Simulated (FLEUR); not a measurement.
# Collinear magnetic orders of GdMg with FLEUR, part 3 of 3

Aim: find out whether GdMg carries moments, and which collinear order costs least.

FLEUR MaX-R8.1; PBE with U = 6.7 eV, J = 0.7 eV on Gd f; all-electron FLAPW, Dirac cores, scalar-relativistic bands.

So far, largest spin moment in the muffin-tin sphere (μB): step 2 (run 1 (ferro +)) 7.36; step 3 (start 2: antiferro q=(0,0,1/2) +-) 7.32; step 4 (run 3 (antiferro q=(0,1/2,1/2) +-)) 7.33.

**6. Spin–orbit coupling, moments along [001]**

Level of this step: PBE with U = 6.7 eV, J = 0.7 eV on Gd f; all-electron FLAPW, Dirac cores, scalar-relativistic bands with spin-orbit coupling (FLEUR).

Spin–orbit coupling ties the spins to the lattice and lets orbital moments form.

A new self-consistent run of the start ferro +, with the moments along z. Here n_mmp_mat seeds f states of whole m by Hund's three rules. The k list default-1 (kpts.xml, not shown) is a Γ-centred 6×6×6 mesh.

inp.xml

```
<?xml version="1.0" encoding="UTF-8" standalone="no"?>
<fleurInput fleurInputVersion="0.39">
   <comment>
      GdMg
   </comment>
   <calculationSetup>
      <cutoffs Kmax="3.6" Gmax="10.8" GmaxXC="10.8" numbands="68"/>
      <scfLoop itmax="130" minDistance="0.0001" maxIterBroyd="15" imix="Anderson" alpha="0.05" precondParam="0.0" spinf="2.0" sdNocoIR="T"/>
      <coreElectrons ctail="T" frcor="F" kcrel="0" coretail_lmax="0"/>
      <xcFunctional name="pbe" relativisticCorrections="F"/>
      <magnetism jspins="2"/>
      <soc l_soc="T" theta="0.0" phi="0.0" spav="F"/>
      <expertModes spex="0" secvar="F"/>
      <geometryOptimization l_f="F" forcealpha="1.0" forcemix="BFGS" epsdisp="0.00001" epsforce="0.00001"/>
      <ldaU l_linMix="F" mixParam="0.05" spinf="1.0"/>
   </calculationSetup>
   <cell>
      <bzIntegration valenceElectrons="28.0" mode="hist" fermiSmearingEnergy="0.00293995">
         <kPointListSelection listName="default-1"/>
         <xi:include xmlns:xi="http://www.w3.org/2001/XInclude" href="kpts.xml"> </xi:include>
      </bzIntegration>
      <xi:include xmlns:xi="http://www.w3.org/2001/XInclude" href="sym.xml"> </xi:include>
      <bulkLattice scale="1.0">
         <bravaisMatrix>
            <row-1>    7.2263127004703991     0.0000000000000000     0.0000000000000000</row-1>
            <row-2>    0.0000000000000000     7.2263127004703991     0.0000000000000000</row-2>
            <row-3>    0.0000000000000000     0.0000000000000000     7.2263127004703991</row-3>
         </bravaisMatrix>
      </bulkLattice>
   </cell>
   <atomSpecies>
      <species name="Gadolinium7.000" element="Gd" atomicNumber="64">
         <mtSphere radius="2.8" gridPoints="925" logIncrement="0.014"/>
         <atomicCutoffs lmax="10" lnonsphr="8"/>
         <electronConfig flipSpins="F">
            <coreConfig>(1s1/2) (2s1/2) (2p1/2) (2p3/2) (3s1/2) (3p1/2) (3p3/2) (4s1/2) (3d3/2) (3d5/2) (4p1/2) (4p3/2) (4d3/2) (4d5/2)</coreConfig>
            <valenceConfig>(5s1/2) (5p1/2) (5p3/2) (6s1/2) (4f5/2) (4f7/2) (5d3/2) (5d5/2)</valenceConfig>
            <stateOccupation state="(4f5/2)" spinUp="2.5" spinDown="0.5"/>
            <stateOccupation state="(4f7/2)" spinUp="4.0" spinDown="0.0"/>
            <stateOccupation state="(5d3/2)" spinUp="0.4" spinDown="0.0"/>
            <stateOccupation state="(5d5/2)" spinUp="0.6" spinDown="0.0"/>
         </electronConfig>
         <energyParameters s="6" p="6" d="5" f="4"/>
         <ldaU l="3" U="6.7" J="0.7" l_amf="F"/>
         <lo type="SCLO" l="0" n="5" eDeriv="0"/>
         <lo type="SCLO" l="1" n="5" eDeriv="0"/>
      </species>
      <species name="Magnesium (Mg)" element="Mg" atomicNumber="12">
         <mtSphere radius="2.8" gridPoints="925" logIncrement="0.013"/>
         <atomicCutoffs lmax="10" lnonsphr="8"/>
         <electronConfig flipSpins="F">
            <coreConfig>(1s1/2)</coreConfig>
            <valenceConfig>(2s1/2) (2p1/2) (2p3/2) (3s1/2)</valenceConfig>
         </electronConfig>
         <energyParameters s="3" p="3" d="3" f="4"/>
         <lo type="SCLO" l="0" n="2" eDeriv="0"/>
         <lo type="SCLO" l="1" n="2" eDeriv="0"/>
      </species>
   </atomSpecies>
   <atomGroups>
      <atomGroup species="Gadolinium7.000">
         <relPos label="                   1">.0000000000 .0000000000 .0000000000</relPos>
         <force calculate="T" relaxXYZ="TTT"/>
      </atomGroup>
      <atomGroup species="Magnesium (Mg)">
         <relPos label="                   2">1.000/2.000 1.000/2.000 1.000/2.000</relPos>
         <force calculate="T" relaxXYZ="TTT"/>
      </atomGroup>
   </atomGroups>
   <output dos="F" band="F" slice="F">
      <bandDOS minEnergy="-.5*Htr" maxEnergy="0.5*Htr" sigma="0.015" storeEVData="T"/>
      <plotting iplot="0" polar="F">
         <plot TwoD="T" vec1="  1.0  0.0  0.0" vec2="  0.0  1.0  0.0" vec3="  0.0  0.0  1.0" zero="  0.0  0.0  0.0" file="plot"/>
      </plotting>
      <moessbauerParams electricFieldGradient="F" isomerShift="F" coreHyperfine="F" valenceHyperfine="F"/>
   </output>
</fleurInput>
```

crystal.txt

```
GdMg
&input film=F cartesian=F /
3.82400000000  0.00000000000  0.00000000000
0.00000000000  3.82400000000  0.00000000000
0.00000000000  0.00000000000  3.82400000000
1.8897261246
1.0 1.0 1.0

2
64 0.00000000000  0.00000000000  0.00000000000 : 7.000
12 0.50000000000  0.50000000000  0.50000000000

&soc 0.0000000 0.0000000 /
&kpt div1=6 div2=6 div3=6 gamma=T /
```

Started as:

```console
> OMP_NUM_THREADS=1 inpgen -f crystal.txt > inpgen.log  # inp.xml is then edited as shown
> OMP_NUM_THREADS=1 mpirun -n 4 fleur_MPI > fleur.log
```

What it wrote:

```text
[banner, memory and clock lines left out]
Welcome to FLEUR        (www.flapw.de)
      MaX-Release 8.1          (www.max-centre.eu)

 ========== k-point set info ==========
 Selected k-point list: default-1
 k-point list type: mesh
 6 x 6 x 6
 Number of k points: 44

 [... set-up left out ...]
 Iteration:     1   Distance:      21.30700870 me/bohr^3
 Iteration:     2   Distance:      20.34993541 me/bohr^3
 Iteration:     3   Distance:       2.57979926 me/bohr^3
 Iteration:     4   Distance:       0.46958885 me/bohr^3
 Iteration:     5   Distance:       0.28538010 me/bohr^3
 Iteration:     6   Distance:       0.10717815 me/bohr^3
 Iteration:     7   Distance:       0.09519935 me/bohr^3
 Iteration:     8   Distance:       0.03506304 me/bohr^3
 Iteration:     9   Distance:       0.01074819 me/bohr^3
 Iteration:    10   Distance:       0.00797233 me/bohr^3
 Iteration:    11   Distance:       0.00509180 me/bohr^3
 Iteration:    12   Distance:       0.00421492 me/bohr^3
 Iteration:    13   Distance:       0.00155546 me/bohr^3
 Iteration:    14   Distance:       0.00033647 me/bohr^3
 Iteration:    15   Distance:       0.00017192 me/bohr^3
 Iteration:    16   Distance:       0.00016493 me/bohr^3
 Iteration:    17   Distance:       0.00003836 me/bohr^3

 ********************************************************************
 Run finished successfully
 Stop message:
   all done
 ********************************************************************

--- out.xml (last complete iteration) ---
<iteration numberForCurrentRun="   17" overallNumber="   17">
         [... left out ...]
         <bandgap value="0.0000000000" units="eV"/>
         <sumValenceSingleParticleEnergies value="-19.0591922792" units="Htr"/>
         <FermiEnergy value="0.2254755704" units="Htr"/>
         [... left out ...]
         <magneticMomentsInMTSpheres units="muBohr">
            <globalMagMoment atomType="1" vec="0.00000   0.00000   7.35060"/>
            <globalMagMoment atomType="2" vec="0.00000   0.00000   0.04059"/>
         </magneticMomentsInMTSpheres>
         <orbitalMomentsInMTSpheres units="muBohr">
            <globalMagMoment atomType="1" vec="0.00000   0.00000  -0.03147"/>
            <globalMagMoment atomType="2" vec="0.00000   0.00000   0.00179"/>
         </orbitalMomentsInMTSpheres>
         [... left out ...]
         <totalEnergy value="   -11480.9092881259" units="Htr">
            <sumOfEigenvalues value="    -7055.3358699072">
               <coreElectrons value="-7036.2766776280"/>
               <valenceElectrons value="-19.0591922792"/>
            </sumOfEigenvalues>
         [... left out ...]
            <freeEnergy value="-11480.9104828510"/>
            <extrapolationTo0K value="-11480.9098854885"/>
         </totalEnergy>
         [... left out ...]
         <ldaUDensityMatrixConvergence>
            <distance spin="1" distance="0.000000"/>
            <distance spin="2" distance="0.000000"/>
         </ldaUDensityMatrixConvergence>
         <densityConvergence units="me/bohr^3">
            <chargeDensity spin="1" distance="0.0000228742"/>
            <chargeDensity spin="2" distance="0.0000237356"/>
            <overallChargeDensity distance="0.0000264891"/>
            <spinDensity distance="0.0000383607"/>
         </densityConvergence>
      </iteration>
```

Elapsed: 39 s, on 4 MPI ranks of Intel Xeon Platinum 8559C (Emerald Rapids), shared host; peak memory 0.37 GiB.

Spin moment in the muffin-tin sphere by atom:

```
atom  spin moment in the muffin-tin sphere (μB)
 Gd1                                       7.35
 Mg2                                       0.04
```

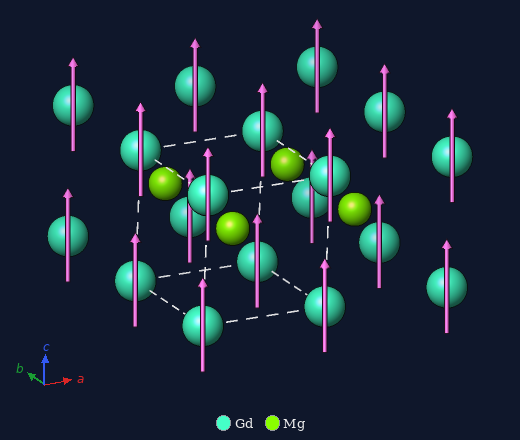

Spin moment in the muffin-tin sphere as arrows, the longest 7.35 μB. Up and down stand for the sign. Arrows give size and sign along the axis of quantisation, drawn up and down the page. 2×2×1 cells are drawn. Some periodic images of atoms are drawn too.

Numbers from this step:

```
free energy                                                       : -312411.4896 eV
program's band gap on this mesh (in a metal only a level spacing) : 0 eV
magnetization                                                     : 7.815 μB
final state                                                       : ferromagnetic
orbital moment along the spin                                     : -0.03147 μB
```

Orbital moment in the sphere, along the spin axis by atom:

```
atom  orbital moment in the sphere, along the spin axis (μB)
 Gd1                                                 -0.0315
 Mg2                                                  0.0018
```

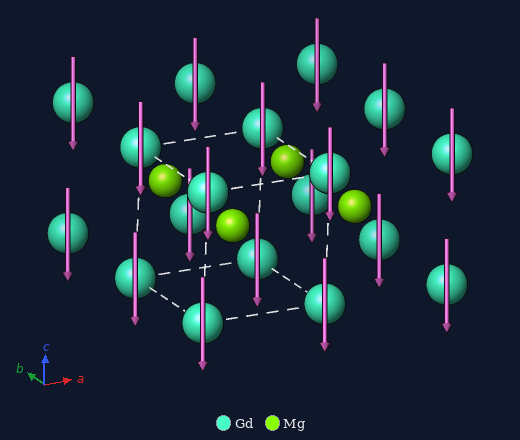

Orbital moment in the sphere, along the spin axis as arrows, the longest 0.0315 μB. Up and down stand for the sign. Arrows give size and sign along the axis of quantisation, drawn up and down the page. 2×2×1 cells are drawn. Some periodic images of atoms are drawn too.

**7. Summary of results**

```
lowest state found                                                          : ferromagnetic (typed ferro +)
largest site spin moment                                                    : 7.36 μB
next finished state                                                         : antiferromagnetic, 7.61 meV a seeded atom higher
orbital moment on the atom of largest spin, along its spin (spin–orbit run) : -0.0315 μB
spin plus orbital moment                                                    : Gd 7.32 μB
```

In words: The lowest state found is ferromagnetic, reached from the start ferro +, with moments up to 7.36 μB. The next finished state costs 7.6 meV a seeded atom. The shell is near half filling, where Hund's rules give no orbital moment. This is the lowest of 3 finished starts, no proof of the ground state. The f shell is half filled, so the spin-only picture is fair.

[Logs and program files are shortened in this print: banners, set-up blocks, solver, clock and traceback lines can be left out without a mark of their own.]

[Logs are printed without paths, hosts, clocks, repeated set-up lines and the standing remarks that a program may print on its own settings, such as how far it seeks lower states.]

[Hosts, paths, dates, database ids (printed as entryN), source tags and the programs' standing remarks are cut or masked in the printed files.]

[Where a cell is said to come from a database of computed structures, the database is the Materials Project.]
